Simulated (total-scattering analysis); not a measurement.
# Pair distribution function of disordered 78SiO₂–22K₂O (mol %)

Disordered 78SiO₂–22K₂O (mol %) at 900 K, in a periodic box of 801 atoms; classical molecular dynamics, Morse and Coulomb pair potential with partial charges (Pedone, Malavasi, Menziani, Cormack and Segre, J. Phys. Chem. B 110, 11780 (2006)). The density is 2.23 g/cm³. All curves are averages over 8.0 ps. How it was made: 801 atoms placed at random at 2.28 g/cm³, melted at 4000 K for 8 ps, cooled at 150 K/ps.

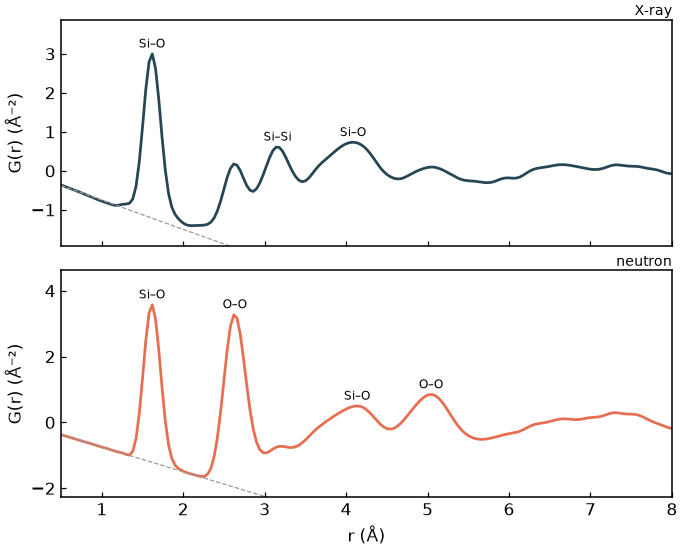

In the X-ray curve the peak at 1.61 Å comes mainly from Si–O pairs, that at 3.16 Å from Si–Si pairs and that at 4.08 Å from Si–O pairs. In the neutron curve the peak at 1.61 Å comes mainly from Si–O pairs, that at 2.63 Å from O–O pairs, that at 4.13 Å from Si–O pairs and that at 5.04 Å from O–O pairs. X-rays bring out K–Si (16 % of their weight at Q = 0, 4 % for neutrons), neutrons O–O (46 % against 18 %). At small r no two atoms meet, and G(r) follows −4πρ₀r (dashed) with ρ₀ = 0.0597 atoms per Å³. Measured curves are checked by that slope. The curves include the broadening of a measurement up to Q = 30 Å⁻¹ with a Lorch window.

Values given without a source come from calculations.

The run (LAMMPS, dynamics of 36965 steps in all, K116Si209O476, 801 atoms) took 2.3 min on 1 thread of Arm Neoverse V2, shared host.
